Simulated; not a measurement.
# BH₄O (doublet): one geometry, many settings at distance O1–H3 along a hydrogen transfer = 1.261 Å

What do other methods and options give for BH₄O (doublet) at this geometry, and how long do they take?

Method: the settings change from run to run; program: unnamed code, Gaussian basis.

10 further runs of the same task are left out: 1 for a mislabelled method, 8 that didn't finish, 1 set aside as unsound or not needed.

## 1. The geometry

The geometry derives from fragments relaxed apart (PBE0/def2-TZVP) and kept rigid, so it is no stationary point. A hydrogen atom is moved between rigid fragments.

6 atoms, charge 0, spin multiplicity 2.

Atoms are counted from 1 here; the program's logs count them from 0.

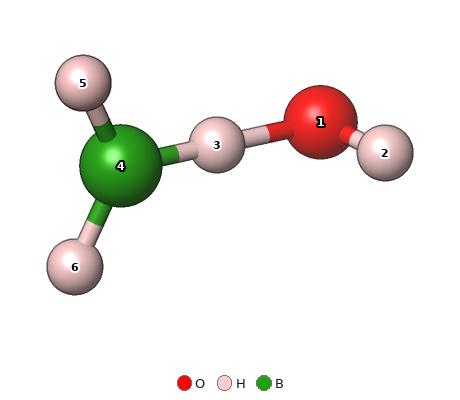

The structure; oxygen red, hydrogen pink, boron green; atoms are numbered from 1 in the order of the file.

## 2. CCSD on UHF/6-31G

Contents of in.yaml:

```yaml
crystal:
  periodic: [false, false, false]
  atoms:
    - {symbol: O, position_ang: [-1.077360, -0.030281, 0.000000]}
    - {symbol: H, position_ang: [-1.326669, 0.896295, 0.000000]}
    - {symbol: H, position_ang: [0.183640, -0.030281, 0.000000]}
    - {symbol: B, position_ang: [1.353640, -0.030281, 0.000000]}
    - {symbol: H, position_ang: [1.862714, -0.030281, 1.077008]}
    - {symbol: H, position_ang: [1.862713, -0.030281, -1.077009]}
basis:
  gaussian: {orbitals: 6-31G}
magnetization: {spin_polarized: true, initial_magnetization: 1}
hamiltonian: {pseudopotentials: {relativity: none}}
correlation: {method: ccsd, electrons: all}
```

On the command line:

```bash
$ dft run in.yaml --threads 1 --pin off --events-out ev --progress --plain --max-ram 2393MiB
```

Log, cut to the lines that bear on the results:

```text
Functional definition: HF
  name "HF"
  cite "Fock, Z. Phys. 61, 126 (1930) doi:10.1007/BF01340294"
  parent pbe
[...]
329 factors; integrals over basis functions are off by at most 3.1e-4 eV
[...]
mean field -2767.05856799 eV, -101.6875267938 hartree, gradient 3.2e-6 eV, S^2 0.768045; 2 other end points of the search recorded, 0 dependent functions left out
determinant -2767.05856799 eV, -101.6875267938 hartree, with singles and doubles -2772.23283081 eV, -101.8776774455 hartree
determinant -2765.41528450 eV, -101.6271372394 hartree, with singles and doubles -2770.12529822 eV, -101.8002270512 hartree
determinant -2763.77908380 eV, -101.5670079729 hartree, with singles and doubles -2769.78858661 eV, -101.7878531279 hartree
reference -2767.05856799 eV, -101.6875267938 hartree; 9, 8 occupied and 17, 18 virtual orbitals, 329 factors
second order -4.46068130 eV of doubles, -0.00000000 eV of singles
cycle   1  -5.17428109 eV  change   -1.8e-5 eV  update   1.0e-3
[...]
cycle   9  -5.17468410 eV  change   -8.6e-7 eV  update   4.0e-6
Total energy: -2772.23325208 eV, -101.8776929269 hartree
```

Run time: 0.84 s. Hardware: 1 thread of Arm Neoverse V1, shared host.

From the report: ⟨S²⟩ of the determinant 0.768 (pure doublet: 0.75); correlation -5.1747 eV; T1 0.018; largest double amplitude 0.04.

## 3. HF/def2-SVP

in.yaml, as its differences from that of step 2:

```diff
@@ -10,5 +10,6 @@
 basis:
-  gaussian: {orbitals: 6-31G}
+  gaussian: {orbitals: def2-SVP}
 magnetization: {spin_polarized: true, initial_magnetization: 1}
-hamiltonian: {pseudopotentials: {relativity: none}}
-correlation: {method: ccsd, electrons: all}
+hamiltonian: {xc: hf}
+scf: {lower_state_search: off}
+output: {orbitals: {seedname: orbitals}}
```

The command is unchanged.

Log:

```text
Functional definition: HF
  name "HF"
  cite "Fock, Z. Phys. 61, 126 (1930) doi:10.1007/BF01340294"
  parent pbe
  exchange = exact_x
  correlation = 0
these checks for a lower state are left out or cut short: stability, starts, cluster_reference, orbital_swaps, neighbouring_geometries, increment
481 factors; integrals over basis functions are off by at most 1.3e-3 eV
mean field evaluation 1: about -2762.3922 eV, gradient 2.4e1 eV
mean field evaluation 2: about -2762.4200 eV, gradient 2.4e1 eV
mean field evaluation 4: about -2765.5837 eV, gradient 3.4e0 eV
mean field evaluation 8: about -2765.8634 eV, gradient 3.6e-1 eV
mean field evaluation 16: about -2765.8681 eV, gradient 5.1e-6 eV
mean field -2765.86805140 eV, -101.6437761161 hartree, gradient 5.1e-6 eV, S^2 0.769830; 0 other end points of the search recorded, 0 dependent functions left out
reference -2765.86805140 eV, -101.6437761161 hartree; 9, 8 occupied and 39, 40 virtual orbitals, 481 factors
Total energy: -2765.86805140 eV, -101.6437761161 hartree
Checks for a lower state left out: stability, starts, cluster_reference, orbital_swaps, neighbouring_geometries, increment
```

Wall time 0.18 s (1 thread of Arm Neoverse V1, shared host).

From the report: ⟨S²⟩ of the determinant 0.770 (pure doublet: 0.75).

## 4. MP2 on UHF/cc-pVDZ

in.yaml, as its differences from that of step 3:

```diff
@@ -10,6 +10,5 @@
 basis:
-  gaussian: {orbitals: def2-SVP}
+  gaussian: {orbitals: cc-pVDZ}
 magnetization: {spin_polarized: true, initial_magnetization: 1}
-hamiltonian: {xc: hf}
-scf: {lower_state_search: off}
-output: {orbitals: {seedname: orbitals}}
+correlation: {method: mp2, electrons: valence}
+output: {forces: true}
```

Launched as before.

Log, cut to the lines that bear on the results:

```text
Functional definition: HF
  name "HF"
  cite "Fock, Z. Phys. 61, 126 (1930) doi:10.1007/BF01340294"
  parent pbe
[...]
433 factors; integrals over basis functions are off by at most 1.4e-3 eV
[...]
mean field -2768.30696843 eV, -101.7334046641 hartree, gradient 4.3e-6 eV, S^2 0.769681; 2 other end points of the search recorded, 0 dependent functions left out
2 core orbitals not correlated: weight in the atoms' cores, before any rotation towards them, 1.000 or more for the frozen orbitals, at most 0.000 for the correlated occupied ones
reference -2768.30696843 eV, -101.7334046641 hartree; 7, 6 occupied and 39, 40 virtual orbitals, 433 factors
second order -7.29888092 eV of doubles, -0.00000000 eV of singles
[...]
Total energy: -2775.60584935 eV, -102.0016335905 hartree
Atom 0 at    -1.077360    -0.030281     0.000000 Å, force    -1.006940    -1.140719     0.000000 eV/Å
Atom 1 at    -1.326669     0.896295     0.000000 Å, force     0.231038     0.890575     0.000000 eV/Å
Atom 2 at     0.183640    -0.030281     0.000000 Å, force    -2.907391     0.133454    -0.000000 eV/Å
Atom 3 at     1.353640    -0.030281     0.000000 Å, force     3.007640     0.147832    -0.000000 eV/Å
Atom 4 at     1.862714    -0.030281     1.077008 Å, force     0.337826    -0.015571     0.073228 eV/Å
Atom 5 at     1.862713    -0.030281    -1.077009 Å, force     0.337826    -0.015571    -0.073228 eV/Å
Dipole moment:     0.198819     0.296400    -0.000000 e Å
```

It took 0.75 s on 1 thread of Arm Neoverse V1, shared host.

From the report: ⟨S²⟩ of the determinant 0.770 (pure doublet: 0.75).

## 5. BCCD(T) on UHF/6-31G*

in.yaml, as its differences from that of step 4:

```diff
@@ -10,5 +10,5 @@
 basis:
-  gaussian: {orbitals: cc-pVDZ}
+  gaussian: {orbitals: "6-31G*"}
 magnetization: {spin_polarized: true, initial_magnetization: 1}
-correlation: {method: mp2, electrons: valence}
-output: {forces: true}
+hamiltonian: {pseudopotentials: {relativity: scalar}}
+correlation: {method: bccd_t, electrons: outside_noble_gas, diis_vectors: 4}
```

Launched as before.

Log, cut to the lines that bear on the results:

```text
Functional definition: HF
  name "HF"
  cite "Fock, Z. Phys. 61, 126 (1930) doi:10.1007/BF01340294"
  parent pbe
[...]
392 factors; integrals over basis functions are off by at most 7.6e-4 eV
[...]
mean field -2769.40148324 eV, -101.7736273412 hartree, gradient 2.5e-6 eV, S^2 0.769350; 2 other end points of the search recorded, 0 dependent functions left out
determinant -2769.40148324 eV, -101.7736273412 hartree, with singles and doubles -2776.74810168 eV, -102.0436105893 hartree
determinant -2767.73918308 eV, -101.7125389372 hartree, with singles and doubles -2774.66526406 eV, -101.9670677185 hartree
determinant -2766.08586062 eV, -101.6517804573 hartree, with singles and doubles -2774.19867428 eV, -101.9499208604 hartree
2 core orbitals not correlated: weight in the atoms' cores, before any rotation towards them, 1.000 or more for the frozen orbitals, at most 0.000 for the correlated occupied ones
reference -2769.40148324 eV, -101.7736273412 hartree; 7, 6 occupied and 29, 30 virtual orbitals, 392 factors
second order -6.48169660 eV of doubles, -0.00000000 eV of singles
cycle   1  -7.33164121 eV  change    1.5e-2 eV  update   6.8e-3
[...]
cycle  11  -7.33338790 eV  change    1.3e-6 eV  update   1.4e-5
perturbative correction -0.13521793 eV, -0.0049691672 hartree
Total energy: -2776.87008907 eV, -102.0480935431 hartree
Relativity: scalar
```

It took 2 s on 1 thread of Arm Neoverse V1, shared host.

From the report: ⟨S²⟩ of the determinant 0.769 (pure doublet: 0.75); correlation -7.4686 eV; largest double amplitude 0.04.

## 6. The runs in one table

Where basis and cores are those of an earlier UCCSDT(Q)/cc-pVDZ run (-2776.7827 eV), and the state is the same kind, the miss against it is given.

| level | correlated | functions | energy (eV) | from UCCSDT(Q) (meV) | time |
| --- | --- | --- | --- | --- | --- |
| CCSD on UHF/6-31G | all | 26 | -2772.2333 |  | 0.84 s |
| HF/def2-SVP |  | 48 | -2765.8681 |  | 0.18 s |
| MP2 on UHF/cc-pVDZ | valence | 48 | -2775.6058 | 1176.8 | 0.75 s |
| BCCD(T) on UHF/6-31G* (relativity set) | outside noble gas | 38 | -2776.8701 |  | 2 s |

## 7. Summary of results

| quantity | value |
| --- | --- |
| runs | 4 |
| quickest | HF/def2-SVP, 0.18 s |
| slowest | BCCD(T) on UHF/6-31G* (relativity set), 2 s |

In words: Total energies in different bases, with other cores or another treatment of relativity can't be set against each other. BCCD(T) on UHF/6-31G* (relativity set) took 11 times as long as HF/def2-SVP; the jobs differ in more than the method.
